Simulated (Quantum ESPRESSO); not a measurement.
**Projected density-of-states run of MoH₅ (part 1 of 2)**

MoH₅ (6 atoms in the cell), computed with Kohn-Sham DFT of a periodic cell, PBEsol, PseudoDojo 0.4.1 SR LDA stringent, no spin polarisation (Quantum ESPRESSO 7.5).

The structure was made by swapping elements on the sites of another compound; it need not be a known phase.

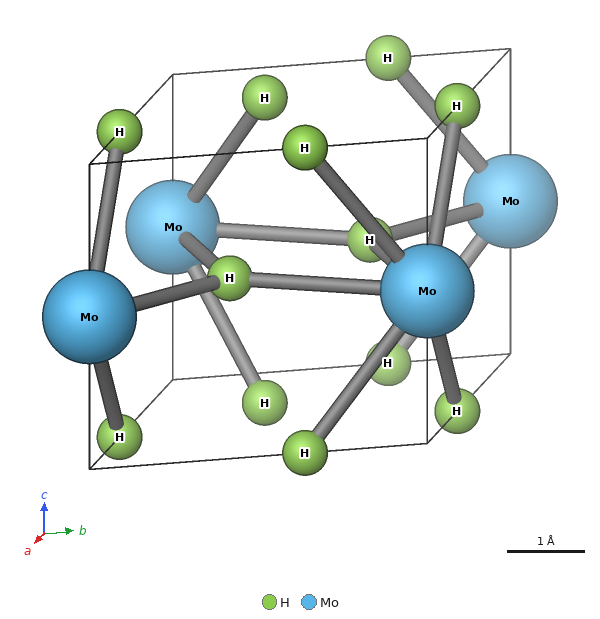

Figure 1. The structure (ball-and-stick view of the cell of the calculation, seen slightly off an axis). An atom can appear more than once, as a periodic image.

Input:
```
&CONTROL
  calculation = 'scf'
  prefix = 'pwscf'
  outdir = './tmp'
  pseudo_dir = './pseudo'
  tprnfor = .true.
  tstress = .true.
  disk_io = 'low'
/
&SYSTEM
  ibrav = 0
  nat = 6
  ntyp = 2
  ecutwfc = 56
  nbnd = 16
  input_dft = 'pbesol'
  occupations = 'smearing'
  smearing = 'gaussian'
  degauss = 0.00367493
/
&ELECTRONS
  conv_thr = 1.2d-09
  electron_maxstep = 120
  mixing_beta = 0.5
  mixing_mode = 'local-TF'
/
ATOMIC_SPECIES
H      1.0080 H.upf
Mo    95.9500 Mo.upf
CELL_PARAMETERS angstrom
   4.5983792800    0.0000000000    0.0000000000
  -2.2991896400    3.9823132700    0.0000000000
   0.0000000000    0.0000000000    4.1320772500
ATOMIC_POSITIONS crystal
H      0.0000000000    0.6383360000    0.0000000000
H      0.6383360000    0.0000000000    0.0000000000
H      0.3616640000    0.3616640000    0.0000000000
H      0.6666666700    0.3333333300    0.5000000000
H      0.3333333300    0.6666666700    0.5000000000
Mo     0.0000000000    0.0000000000    0.5000000000
K_POINTS automatic
7 7 7 0 0 0
```

File pp_density.in:
```
&INPUTPP
  prefix = 'pwscf'
  outdir = './tmp'
  filplot = 'density.dat'
  plot_num = 0
/
&PLOT
  nfile = 1
  filepp(1) = 'density.dat'
  iflag = 3
  output_format = 6
  fileout = 'density.cube'
/
```

File pp_potential.in:
```
&INPUTPP
  prefix = 'pwscf'
  outdir = './tmp'
  filplot = 'potential.dat'
  plot_num = 11
/
&PLOT
  nfile = 1
  filepp(1) = 'potential.dat'
  iflag = 3
  output_format = 6
  fileout = 'potential.cube'
/
```

File pp_elf.in:
```
&INPUTPP
  prefix = 'pwscf'
  outdir = './tmp'
  filplot = 'elf.dat'
  plot_num = 8
/
&PLOT
  nfile = 1
  filepp(1) = 'elf.dat'
  iflag = 3
  output_format = 6
  fileout = 'elf.cube'
/
```

File nscf.in:
```
&CONTROL
  calculation = 'nscf'
  prefix = 'pwscf'
  outdir = './tmp'
  pseudo_dir = './pseudo'
  disk_io = 'low'
/
&SYSTEM
  ibrav = 0
  nat = 6
  ntyp = 2
  ecutwfc = 56
  nbnd = 16
  input_dft = 'pbesol'
  occupations = 'tetrahedra_opt'
/
&ELECTRONS
  conv_thr = 1d-08
  electron_maxstep = 120
  mixing_beta = 0.5
  mixing_mode = 'local-TF'
/
ATOMIC_SPECIES
H      1.0080 H.upf
Mo    95.9500 Mo.upf
CELL_PARAMETERS angstrom
   4.5983792800    0.0000000000    0.0000000000
  -2.2991896400    3.9823132700    0.0000000000
   0.0000000000    0.0000000000    4.1320772500
ATOMIC_POSITIONS crystal
H      0.0000000000    0.6383360000    0.0000000000
H      0.6383360000    0.0000000000    0.0000000000
H      0.3616640000    0.3616640000    0.0000000000
H      0.6666666700    0.3333333300    0.5000000000
H      0.3333333300    0.6666666700    0.5000000000
Mo     0.0000000000    0.0000000000    0.5000000000
K_POINTS automatic
11 11 11 0 0 0
```

File projwfc.in:
```
&PROJWFC
  prefix = 'pwscf'
  outdir = './tmp'
  filpdos = 'p'
  Emin = -13
  Emax = 12
  DeltaE = 0.05
/
```

Run as:
```bash
OMP_NUM_THREADS=1 pw.x -in pw.in > pw.out
OMP_NUM_THREADS=1 pp.x -in pp_density.in > pp_density.out
OMP_NUM_THREADS=1 pp.x -in pp_potential.in > pp_potential.out
OMP_NUM_THREADS=1 pp.x -in pp_elf.in > pp_elf.out
OMP_NUM_THREADS=1 pw.x -in nscf.in > nscf.out
OMP_NUM_THREADS=1 projwfc.x -in projwfc.in > projwfc.out
```

Log:
```
This program is part of the open-source Quantum ESPRESSO suite
     for quantum simulation of materials; please cite
         "P. Giannozzi et al., J. Phys.:Condens. Matter 21 395502 (2009);
         "P. Giannozzi et al., J. Phys.:Condens. Matter 29 465901 (2017);
         "P. Giannozzi et al., J. Chem. Phys. 152 154105 (2020);
          URL
     in publications or presentations arising from this work. More details at

     IMPORTANT: XC functional enforced from input :
     Exchange-correlation= PBESOL
                           (   1   4  10   8   0   0   0)
     Any further DFT definition will be discarded
     Please, verify this is what you really want

     Message from routine setup:
     using ibrav=0 with symmetry is DISCOURAGED, use correct ibrav instead

     G-vector sticks info
     --------------------
     sticks:   dense  smooth     PW     G-vecs:    dense   smooth      PW
     Sum        1159    1159    337                28927    28927    4447

     Using Slab Decomposition

     bravais-lattice index     =            0
     lattice parameter (alat)  =       8.6897  a.u.
     unit-cell volume          =     510.6287 (a.u.)^3
     number of atoms/cell      =            6
     number of atomic types    =            2
     number of electrons       =        19.00
     number of Kohn-Sham states=           16
     kinetic-energy cutoff     =      56.0000  Ry
     charge density cutoff     =     224.0000  Ry
     scf convergence threshold =      1.2E-09
     mixing beta               =       0.5000
     number of iterations used =            8  local-TF  mixing
     Exchange-correlation= PBESOL
                           (   1   4  10   8   0   0   0)

     celldm(1)=   8.689677  celldm(2)=   0.000000  celldm(3)=   0.000000
     celldm(4)=   0.000000  celldm(5)=   0.000000  celldm(6)=   0.000000

     crystal axes: (cart. coord. in units of alat)
               a(1) = (   1.000000   0.000000   0.000000 )
               a(2) = (  -0.500000   0.866025   0.000000 )
               a(3) = (   0.000000   0.000000   0.898594 )

     reciprocal axes: (cart. coord. in units 2 pi/alat)
               b(1) = (  1.000000  0.577350 -0.000000 )
               b(2) = (  0.000000  1.154701  0.000000 )
               b(3) = (  0.000000 -0.000000  1.112849 )

     PseudoPot. # 1 for H  read from file:
     H.upf
     Pseudo is Norm-conserving, Zval =  1.0
     Generated using ONCVPSP code by D. R. Hamann
     Using radial grid of 1180 points,  3 beta functions with:
                l(1) =   0
                l(2) =   0
                l(3) =   1

     PseudoPot. # 2 for Mo read from file:
     Mo.upf
     Pseudo is Norm-conserving + core correction, Zval = 14.0
     Generated using ONCVPSP code by D. R. Hamann
     Using radial grid of 1602 points,  6 beta functions with:
                l(1) =   0
                l(2) =   0
                l(3) =   1
                l(4) =   1
                l(5) =   2
                l(6) =   2

     atomic species   valence    mass     pseudopotential
     H                 1.00     1.00800     H ( 1.00)
     Mo               14.00    95.95000     Mo( 1.00)

     12 Sym. Ops. (no inversion) found

   Cartesian axes

     site n.     atom                  positions (alat units)
         1        H      tau(   1) = (  -0.3191680   0.5528152   0.0000000  )
         2        H      tau(   2) = (   0.6383360   0.0000000   0.0000000  )
         3        H      tau(   3) = (   0.1808320   0.3132102   0.0000000  )
         4        H      tau(   4) = (   0.5000000   0.2886751   0.4492971  )
         5        H      tau(   5) = (  -0.0000000   0.5773503   0.4492971  )
         6        Mo     tau(   6) = (   0.0000000   0.0000000   0.4492971  )

     number of k points=    32  Gaussian smearing, width (Ry)=  0.0037
                       cart. coord. in units 2pi/alat
        k(    1) = (   0.0000000   0.0000000   0.0000000), wk =   0.0058309
        k(    2) = (   0.0000000   0.0000000   0.1589785), wk =   0.0116618
        k(    3) = (   0.0000000   0.0000000   0.3179569), wk =   0.0116618
        k(    4) = (   0.0000000   0.0000000   0.4769354), wk =   0.0116618
        k(    5) = (   0.0000000   0.1649572   0.0000000), wk =   0.0349854
        k(    6) = (   0.0000000   0.1649572   0.1589785), wk =   0.0699708
        k(    7) = (   0.0000000   0.1649572   0.3179569), wk =   0.0699708
        k(    8) = (   0.0000000   0.1649572   0.4769354), wk =   0.0699708
        k(    9) = (   0.0000000   0.3299144   0.0000000), wk =   0.0349854
        k(   10) = (   0.0000000   0.3299144   0.1589785), wk =   0.0699708
        k(   11) = (   0.0000000   0.3299144   0.3179569), wk =   0.0699708
        k(   12) = (   0.0000000   0.3299144   0.4769354), wk =   0.0699708
        k(   13) = (   0.0000000   0.4948717   0.0000000), wk =   0.0349854
        k(   14) = (   0.0000000   0.4948717   0.1589785), wk =   0.0699708
        k(   15) = (   0.0000000   0.4948717   0.3179569), wk =   0.0699708
        k(   16) = (   0.0000000   0.4948717   0.4769354), wk =   0.0699708
        k(   17) = (   0.1428571   0.2474358   0.0000000), wk =   0.0349854
        k(   18) = (   0.1428571   0.2474358   0.1589785), wk =   0.0699708
        k(   19) = (   0.1428571   0.2474358   0.3179569), wk =   0.0699708
        k(   20) = (   0.1428571   0.2474358   0.4769354), wk =   0.0699708
        k(   21) = (   0.1428571   0.4123930   0.0000000), wk =   0.0699708
        k(   22) = (   0.1428571   0.4123930   0.1589785), wk =   0.1399417
        k(   23) = (   0.1428571   0.4123930   0.3179569), wk =   0.1399417
        k(   24) = (   0.1428571   0.4123930   0.4769354), wk =   0.1399417
        k(   25) = (   0.1428571   0.5773503   0.0000000), wk =   0.0349854
        k(   26) = (   0.1428571   0.5773503   0.1589785), wk =   0.0699708
        k(   27) = (   0.1428571   0.5773503   0.3179569), wk =   0.0699708
        k(   28) = (   0.1428571   0.5773503   0.4769354), wk =   0.0699708
        k(   29) = (   0.2857143   0.4948717   0.0000000), wk =   0.0349854
        k(   30) = (   0.2857143   0.4948717   0.1589785), wk =   0.0699708
        k(   31) = (   0.2857143   0.4948717   0.3179569), wk =   0.0699708
        k(   32) = (   0.2857143   0.4948717   0.4769354), wk =   0.0699708

     Dense  grid:    28927 G-vectors     FFT dimensions: (  45,  45,  40)

     Initial potential from superposition of free atoms

     starting charge      18.9988, renormalised to      19.0000
     Starting wfcs are   15 randomized atomic wfcs +    1 random wfcs

     Self-consistent Calculation

     iteration #  1     ecut=    56.00 Ry     beta= 0.50
     Davidson diagonalization with overlap
     ethr =  1.00E-02,  avg # of iterations =  5.2

     total energy              =    -145.45707266 Ry
     estimated scf accuracy    <       2.20970926 Ry

     iteration #  2     ecut=    56.00 Ry     beta= 0.50
     Davidson diagonalization with overlap
     ethr =  1.00E-02,  avg # of iterations =  1.0

     total energy              =    -145.69552506 Ry
     estimated scf accuracy    <       0.07015137 Ry

     iteration #  3     ecut=    56.00 Ry     beta= 0.50
     Davidson diagonalization with overlap
     ethr =  3.69E-04,  avg # of iterations =  2.4

     total energy              =    -145.70132699 Ry
     estimated scf accuracy    <       0.00991388 Ry

     iteration #  4     ecut=    56.00 Ry     beta= 0.50
     Davidson diagonalization with overlap
     ethr =  5.22E-05,  avg # of iterations =  3.5

     total energy              =    -145.70183169 Ry
     estimated scf accuracy    <       0.00516901 Ry

     iteration #  5     ecut=    56.00 Ry     beta= 0.50
     Davidson diagonalization with overlap
     ethr =  2.72E-05,  avg # of iterations =  1.1

     total energy              =    -145.70238777 Ry
     estimated scf accuracy    <       0.00018151 Ry

     iteration #  6     ecut=    56.00 Ry     beta= 0.50
     Davidson diagonalization with overlap
     ethr =  9.55E-07,  avg # of iterations =  3.4

     total energy              =    -145.70241050 Ry
     estimated scf accuracy    <       0.00001466 Ry

     iteration #  7     ecut=    56.00 Ry     beta= 0.50
     Davidson diagonalization with overlap
     ethr =  7.72E-08,  avg # of iterations =  1.1

     total energy              =    -145.70241210 Ry
     estimated scf accuracy    <       0.00000039 Ry

     iteration #  8     ecut=    56.00 Ry     beta= 0.50
     Davidson diagonalization with overlap
     ethr =  2.03E-09,  avg # of iterations =  2.0

     total energy              =    -145.70241212 Ry
     estimated scf accuracy    <       0.00000014 Ry

     iteration #  9     ecut=    56.00 Ry     beta= 0.50
     Davidson diagonalization with overlap
     ethr =  7.25E-10,  avg # of iterations =  1.0

     total energy              =    -145.70241213 Ry
     estimated scf accuracy    <          5.1E-09 Ry

     iteration # 10     ecut=    56.00 Ry     beta= 0.50
     Davidson diagonalization with overlap
     ethr =  2.67E-11,  avg # of iterations =  1.9

     total energy              =    -145.70241213 Ry
     estimated scf accuracy    <          1.2E-09 Ry

     iteration # 11     ecut=    56.00 Ry     beta= 0.50
     Davidson diagonalization with overlap
     ethr =  6.50E-12,  avg # of iterations =  1.0

     End of self-consistent calculation

          k = 0.0000 0.0000 0.0000 (  3613 PWs)   bands (ev):

   -59.7054 -33.7179 -33.6517 -33.6517  -4.2102  -0.2520   0.9155   0.9155
     1.9974   1.9974   2.1491   3.2350   3.2350   4.1965   7.3214   8.5168

          k = 0.0000 0.0000 0.1590 (  3613 PWs)   bands (ev):

   -59.7053 -33.7198 -33.6514 -33.6514  -4.0390  -0.3686   0.9359   0.9359
     1.7917   1.7917   2.1927   3.4746   3.4746   3.5307   7.9237   9.0558

          k = 0.0000 0.0000 0.3180 (  3643 PWs)   bands (ev):

   -59.7058 -33.7259 -33.6518 -33.6518  -3.5416  -0.8616   0.9369   0.9369
     1.5429   1.5429   2.2949   2.7935   3.8231   3.8231   8.3658   9.3893

          k = 0.0000 0.0000 0.4769 (  3618 PWs)   bands (ev):

   -59.7052 -33.7282 -33.6504 -33.6504  -2.7841  -1.7294   0.8721   0.8721
     1.4883   1.4883   2.3820   2.5713   4.0007   4.0007   8.8214   9.8724

          k = 0.0000 0.1650 0.0000 (  3614 PWs)   bands (ev):

   -59.7054 -33.7190 -33.6520 -33.6512  -4.0227  -0.1847   0.2842   0.9843
     1.9417   1.9871   2.7608   2.9094   3.0809   4.1168   7.5050   7.6115

          k = 0.0000 0.1650 0.1590 (  3609 PWs)   bands (ev):

   -59.7053 -33.7202 -33.6515 -33.6513  -3.8534  -0.2709   0.3434   0.9516
     1.6709   1.7404   2.8635   3.2198   3.3046   3.5661   7.2734   8.6544

          k = 0.0000 0.1650 0.3180 (  3617 PWs)   bands (ev):

   -59.7053 -33.7242 -33.6517 -33.6513  -3.3614  -0.7303   0.4993   0.8571
     1.2527   1.5788   2.8273   2.9637   3.6575   3.7168   7.2718   9.0119

          k = 0.0000 0.1650 0.4769 (  3633 PWs)   bands (ev):

   -59.7055 -33.7283 -33.6518 -33.6514  -2.6073  -1.5947   0.6908   0.7991
     0.9541   1.5695   2.5614   3.0218   3.8536   3.9783   7.3885   9.1638

          k = 0.0000 0.3299 0.0000 (  3628 PWs)   bands (ev):

   -59.7057 -33.7192 -33.6543 -33.6520  -3.4791  -0.6553  -0.0840   1.1977
     1.8265   1.9641   2.3409   2.5854   3.4327   4.0380   6.8334   8.3995

          k = 0.0000 0.3299 0.1590 (  3620 PWs)   bands (ev):

   -59.7055 -33.7204 -33.6533 -33.6522  -3.3168  -0.5616  -0.0792   0.9572
     1.4906   1.7624   2.6374   2.9849   3.3564   3.8760   6.4929   8.7531

          k = 0.0000 0.3299 0.3180 (  3611 PWs)   bands (ev):

   -59.7053 -33.7241 -33.6527 -33.6516  -2.8459  -0.4124  -0.2681   0.6232
     0.9883   1.7448   2.6880   3.2832   3.5052   3.8002   6.1500   8.3294

          k = 0.0000 0.3299 0.4769 (  3609 PWs)   bands (ev):

   -59.7051 -33.7277 -33.6522 -33.6506  -2.1181  -1.2138   0.0592   0.5284
     0.6476   1.7725   2.4737   3.4953   3.6575   3.9049   5.9630   8.1386

          k = 0.0000 0.4949 0.0000 (  3630 PWs)   bands (ev):

   -59.7058 -33.7198 -33.6548 -33.6528  -2.6461  -1.6345  -0.1483   1.6099
     1.7424   1.9457   2.0792   2.2370   3.0110   4.4665   6.4842   9.6731

          k = 0.0000 0.4949 0.1590 (  3615 PWs)   bands (ev):

   -59.7054 -33.7207 -33.6543 -33.6520  -2.5010  -1.5070  -0.0695   1.1264
     1.3506   1.8918   2.1886   2.7420   3.1711   4.3581   6.0687   8.8172

          k = 0.0000 0.4949 0.3180 (  3612 PWs)   bands (ev):

   -59.7053 -33.7243 -33.6535 -33.6521  -2.0875  -1.1511   0.0271   0.4030
     0.7984   1.9330   2.2221   3.2975   3.3747   3.9852   5.6974   7.8704

          k = 0.0000 0.4949 0.4769 (  3604 PWs)   bands (ev):

   -59.7051 -33.7269 -33.6532 -33.6516  -1.4679  -0.8197  -0.4308   0.0993
     0.5263   1.9596   2.2056   3.3972   3.5034   3.8194   5.6127   7.4973

          k = 0.1429 0.2474 0.0000 (  3611 PWs)   bands (ev):

   -59.7053 -33.7192 -33.6531 -33.6507  -3.6570  -0.3520  -0.1235   1.0878
     1.8646   1.9628   2.4920   2.6339   3.5299   3.8711   7.1373   8.1540
```

Cost: the Quantum ESPRESSO run behind this (6 atoms in its input) took 58 s (wall time) on one thread of Intel Xeon Platinum 8375C (Ice Lake). The host was shared, so the time is rough.
